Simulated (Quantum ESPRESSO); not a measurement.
# Vibrational modes of Cu₂O

Cuprite (Cu₂O, space group Pn3̄m, No. 224); a = 4.176 Å. Drawn are two of the zone-centre modes. The arrows give direction and relative size of each atom's displacement. Modes computed with LDA in Quantum ESPRESSO (a plane-wave cutoff of 612 eV and 6 × 6 × 6 k-points).

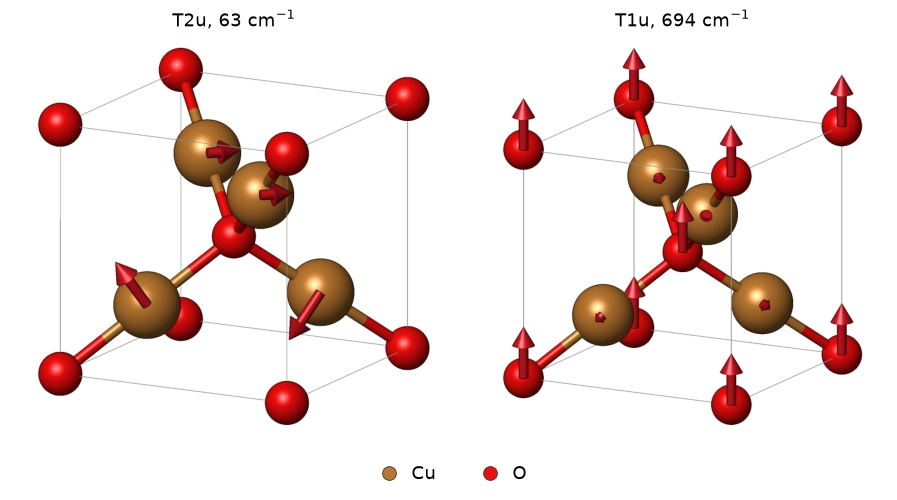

- The T2u mode at 63 cm⁻¹ is threefold, so the motion can also point elsewhere; in it only Cu atoms move. It absorbs no infrared light.
- The T1u mode at 694 cm⁻¹ is threefold, so the motion can also point elsewhere; in it O has 76 % of the kinetic energy. It absorbs infrared light.
- For polar vibrations these are the transverse frequencies; the longitudinal partner, which the crystal's own electric field lifts, lies higher.

Wall times in the study that this comes from, which may hold more runs than are used here (LDA, Cu2O, 6 atoms, k-mesh 6×6×6, cutoff 45 Ry), on shared hosts:

| program | run | hardware | wall time |
| --- | --- | --- | --- |
| Quantum ESPRESSO's pw.x | SCF | 8 MPI ranks of Arm Neoverse V1 | 27 s |
| Quantum ESPRESSO's ph.x | phonons by linear response | 8 MPI ranks of Arm Neoverse V1 | 19 min |
| Quantum ESPRESSO's dynmat.x | zone-centre modes, IR and Raman | 1 thread of Arm Neoverse V1 | 0.48 s |

Each time is that of one step. Some steps read the files of earlier runs, which need not all be listed here.

[This study's Quantum ESPRESSO runs used version 7.5.]
